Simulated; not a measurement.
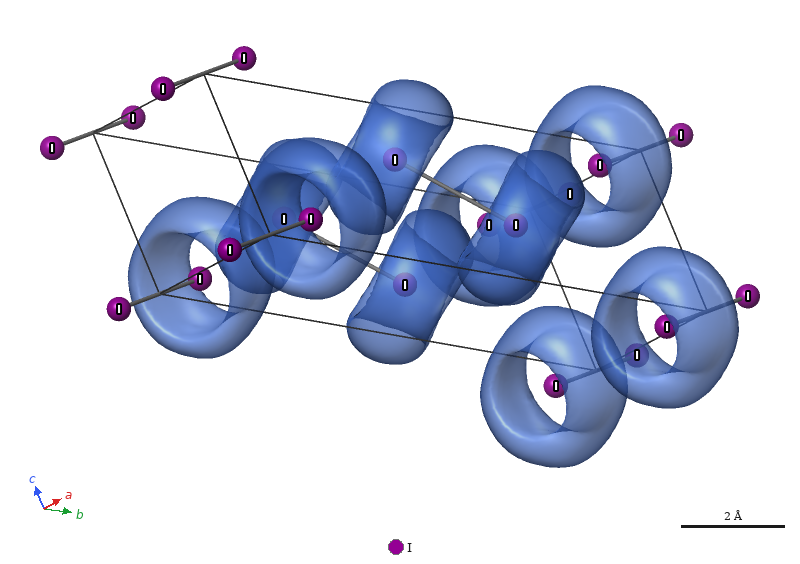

*I. Isosurface of the electron localisation function at 0.7 (blue), seen at an oblique angle. Only the valence region is drawn (cores and ρ < 0.01 e/Å³ removed). Sticks mark near contacts.*

Space group P2₁/c; not relaxed (largest force 0.8 eV/Å).

All numbers below come from Kohn-Sham DFT of a periodic cell, PBEsol, built-in PAW.

**Describe the localisation domains.**

The surface consists of four regions wrapped around I (the valence shell of each), counted in one cell of 4 atoms. Any copies at cell faces, edges or corners count once.

Values along the shortest contacts:
I–I (2.68 Å): the ELF peaks at about 0.65 between the atoms.

**Does the calculation make it a metal, or give it a gap?**

It is gapped, with a Kohn–Sham gap of 1.3 eV on the k-point mesh (the band edges may lie off the mesh, which would make the gap smaller).

The PBEsol band structure behind this (4 atoms in its input) needed 23 s of wall time on 2 threads of Arm Neoverse V2, with a peak memory of 0.84 GiB. The host was shared with other jobs. The program was a development build.
